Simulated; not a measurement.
**Run report: NbIr, single-point calculation**

System: NbIr (P4/mmm, 2 atoms in the cell).
Method: DFT PBEsol, scalar-relativistic, plane waves, PAW, no spin polarisation.

The structure derives from an entry of the Crystallography Open Database. It belongs to a series of runs on one base structure; here: states of the whole zone by energy, transport at constant relaxation time.

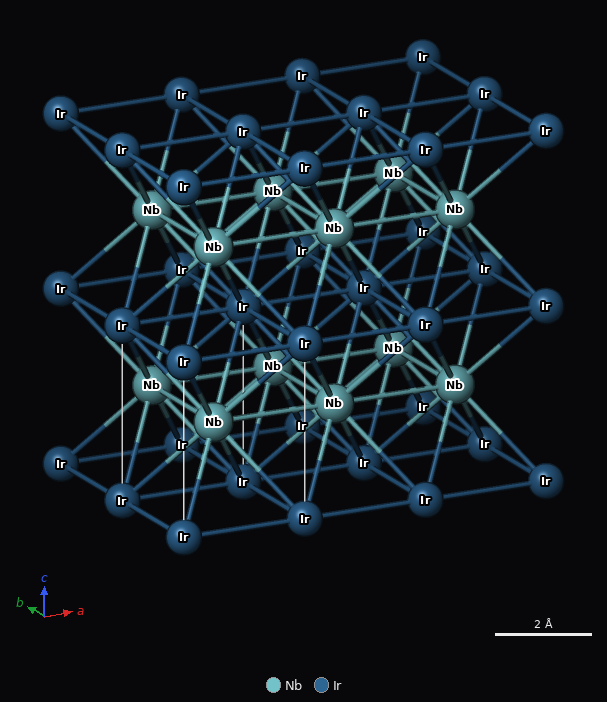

**Figure 1.** The input geometry (ball-and-stick view of the cell of the calculation, repeated 3 × 2 × 2, seen at an oblique angle). An atom can appear more than once, as a periodic image.

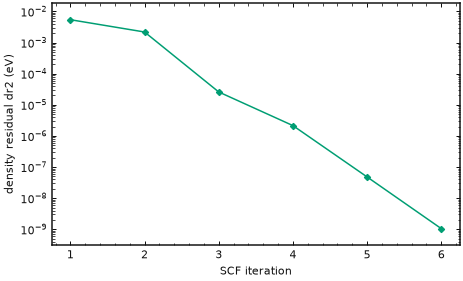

**Figure 2.** Convergence of the self-consistent field: density residual dr2 against the SCF iteration. The residual falls at every step.

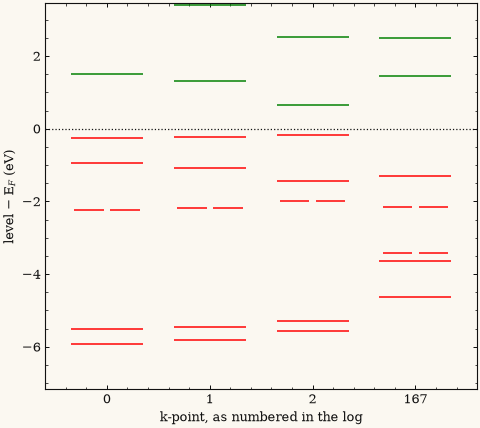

**Figure 3.** Kohn–Sham levels near the Fermi level (dotted) at the few k-points that the log prints; levels within 0.02 eV of each other stand side by side. The system is metallic on the full mesh.

The input and output of the run follow.

### Input
```yaml
crystal:
  lattice:
    - [2.848000159, 0.0, 0.0]
    - [0.0, 2.848000159, 0.0]
    - [0.0, 0.0, 3.8630002157]
  atoms:
    - { symbol: Nb, position: [0.5, 0.5, 0.5] }
    - { symbol: Ir, position: [0.0, 0.0, 0.0] }
basis:
  ecutwfc: 420
  ecutrho_ratio: 4
kpoints:
  mp_grid: { grid: [12, 12, 10] }
hamiltonian:
  xc: pbesol
scf:
  occupations: { method: gaussian, width: 0.05 }
output:
  forces: true
  stress: true
  eigenvalues: true
  states_by_energy: { minimum_broadening: 0.025 }
```

Command:
```bash
dft run input.yaml --threads 4 --pin off --max-ram 9216MiB --backend cpu --events-out ev --progress --plain --runs-dir out
```

### What the program printed
```
Engine: dft, aarch64-unknown-linux-gnu
Pseudopotentials: kind: paw
Pseudopotential: Nb, paw, valence charge 13, recommended cutoff 420 eV (normal), Nb.paw
Pseudopotential: Ir, paw, valence charge 17, recommended cutoff 420 eV (normal), Ir.paw
Functional definition: PBEsol
  exchange = pbesol_x
  correlation = pbesol_c
Crystal: 2 atoms, lattice volume = 31.333 Å³
Basis set: ecut = 420 eV, 625 PW (Γ), exchange–correlation on 40×40×54 points (8 copies of the dense FFT grid, shifted against one another)
Bands: 19, of which v1, the nominal top of the filled ones, is band 15 counted from 1 (14 counted from 0)
Symmetry: 16 space group operations
Space group: P4/mmm (ITA 123), of the structure as read, at distance tolerance 3.2e-5 Å
k-points: 168 of 1440
Non-local potential: Nb, projectors of the file, l = 0: 3, l = 1: 2, l = 2: 2, l = 3: 1
Non-local potential: Ir, projectors of the file, l = 0: 3, l = 1: 2, l = 2: 2, l = 3: 1
PAW form: soft (Blöchl's): semilocal exchange-correlation on the pseudo side does not see the compensation charge
PAW frozen core: Nb, regenerated for the run's functional, and the local potential with it (the file was generated under x = pbe(κ = 0.804, μ = 0.2195149727645171), c = pbe(β = 0.06672455060314922))
PAW frozen core: Ir, regenerated for the run's functional, and the local potential with it (the file was generated under x = pbe(κ = 0.804, μ = 0.2195149727645171), c = pbe(β = 0.06672455060314922))
PAW one-centre angular grid: Nb, 590 points (default); XC on 64 Gauss nodes
PAW one-centre angular grid: Ir, 590 points (default); XC on 64 Gauss nodes
Initial density: superposition of atomic densities (neutral atoms: chi_scale 0, normalization atom), corrected by the library's trained network
Initial wavefunctions: pseudopotential atomic-orbital guess
Functional: x = pbesol(κ = 0.804, μ = 0.12345679012345678), c = pbesol(β = 0.046)
SCF iter   1: F=—  HF=-16295.550870 eV  |F-HF|=—  |Δ(HF+E_count)|=         —  Δρ=4.64e-3  dr2=5.44e-3  ethr=1.77e-3  ⟨swp⟩=4.4  Hψ=12844  notcnv=0
preconditioner: auto → none  [metal: Δε(μ)=0.034 eV  Ē_g=5.746 eV  σ=0.050 eV  W_gap=0.35  n_scr=6 (ndim 8)  ℏωp=24.8 eV  f_vac=0.000  D(μ)=1.71/eV (n_scr^D=18)  sad-step TF]
SCF iter   2: F=—  HF=-16295.552003 eV  |F-HF|=—  |Δ(HF+E_count)|=   1.13e-3  Δρ=2.77e-3  dr2=2.19e-3  ethr=1.81e-5  ⟨swp⟩=2.0  Hψ=5360  notcnv=0
SCF iter   3: F=—  HF=-16295.551832 eV  |F-HF|=—  |Δ(HF+E_count)|=   1.71e-4  Δρ=2.55e-4  dr2=2.59e-5  ethr=7.29e-6  ⟨swp⟩=2.4  Hψ=4308  notcnv=0
SCF iter   4: F=—  HF=-16295.551808 eV  |F-HF|=—  |Δ(HF+E_count)|=   2.42e-5  Δρ=7.11e-5  dr2=2.15e-6  ethr=8.63e-8  ⟨swp⟩=2.2  Hψ=3979  notcnv=0
iter 5 did not close the SCF: its close was put off for the readings that it lacked (scf_convergence_deferred on its scf_iter line)
SCF iter   5: F=-16295.551808 eV  HF=-16295.551808 eV  |F-HF|=1.99e-8  |Δ(HF+E_count)|=   4.72e-7  Δρ=1.57e-5  dr2=4.81e-8  ethr=7.18e-9  ⟨swp⟩=2.1  Hψ=4477  notcnv=0
SCF iter   6: F=-16295.551808 eV  HF=-16295.551808 eV  |F-HF|=1.53e-10  |Δ(HF+E_count)|=   3.49e-9  Δρ=3.04e-6  dr2=1.05e-9  ethr=1.60e-10  ⟨swp⟩=2.6  Hψ=11178  notcnv=0
SCF 1 converged in 6 iterations: F = -16295.551808 eV  dr2 = 1.05e-9
  greatest PAW one-centre occupation: 1.000 electrons in one spin orbital (limit 2), on the Ir atom at site 1 (counted from 0), in its partial waves of l = 0
NSCF: frozen V_eff on 8 k-points
SCF converged after 6 iterations
Free energy (F): -16295.551808 eV
Harris-Foulkes:  -16295.551808 eV  (|F-HF|=1.53e-10)
Internal energy: -16295.549603 eV  (E = F + TS)
E sigma→0 (E₀):  -16295.550705 eV
Entropy (-TS):   -0.002205 eV (-1.103 meV/atom)
Fermi energy:    21.686603 eV
--- Per-component energies (eV) ---
  E_band       = -163.735136
  E_kinetic    = 1018.639827
  E_local      = -1856.823142  (includes V_loc(G=0)·N_el)
  E_nonlocal   = 196.512995
  E_hartree    = 667.218485
  E_xc         = -441.827321
  E_vxc        = -513.310265  (∫ρ·V_xc dr)
  E_paw        = -12106.238875  (= ΣΔE_a)
  E_vpaw       = -343.191683  (= ΣTr[D̂ρ^β])
  E_aug_tail   = 0.000067  (compensation charges beyond the density's cutoff)
  E_ewald      = -3773.485632
  E_core_change = 0.453994  (= ΣΔE_core)
  E_smearing   = -0.002205  (= −TS)
  E_closure    = 0.000000  (closes the sum)
  Σ components = -16295.551808   (vs F -16295.551808, Δ=0.00e0)
--- Forces (eV/Å), atoms counted from 1 ---
  atom   1  Nb     0.00000000     0.00000000     0.00000000
  atom   2  Ir    -0.00000000     0.00000000     0.00000000
  max |Σ_I F_I| component: 2.96e-30 eV/Å
--- Stress (GPa, compression-positive) ---
       -1.951111       0.000000       0.000000
        0.000000      -1.951111       0.000000
        0.000000       0.000000      -1.740109
  P = ⅓ Tr σ = -1.8808 GPa (-18.808 kbar)
--- Band table (eV; the first three rows and the last of 168) ---
  k-point 0: bands = ["-70.3025", "-33.0465", "-27.1857", "-27.0272", "-27.0272", "-9.1810", "-8.6286", "-8.6286", "13.1700", "15.7704", "16.1840", "19.4431", "19.4431", "20.7310", "21.4391", "23.2028", "25.5050", "26.1602", "26.2166"]
  k-point 1: bands = ["-70.3025", "-33.0473", "-27.1841", "-27.0271", "-27.0271", "-9.1914", "-8.6294", "-8.6294", "13.3164", "15.8623", "16.2413", "19.5080", "19.5080", "20.5987", "21.4599", "22.9975", "25.0947", "25.9094", "25.9094"]
  k-point 2: bands = ["-70.3025", "-33.0493", "-27.1800", "-27.0269", "-27.0269", "-9.2184", "-8.6314", "-8.6314", "13.7341", "16.1223", "16.4054", "19.6939", "19.6939", "20.2462", "21.5158", "22.3501", "24.2165", "25.1913", "25.1913"]
  k-point 167: bands = ["-70.2800", "-32.8204", "-27.2566", "-27.2566", "-27.1366", "-9.4891", "-9.4891", "-9.0359", "17.0480", "18.0416", "18.2550", "18.2550", "19.5440", "19.5440", "20.3907", "23.1297", "24.1840", "27.7115", "28.3883"]
```

### Summary

- outcome: converged
- space group (tolerance 0.01 Å): P4/mmm (123)
- electrons treated: 30
- free energy: −16295.5518 eV
- Fermi energy: 21.687 eV
- gap on the k-point mesh: none (metallic)
- pressure: −1.88 GPa
- largest force (length of the vector): under 0.001 eV/Å
- hardware: 4 threads of Arm Neoverse V1, 24 GiB of memory available, shared host
- wall time: 60 s (CPU time 3.4 min)
- peak memory: 0.81 GiB

### Remarks

Spin–orbit coupling is left out, which matters for Ir.
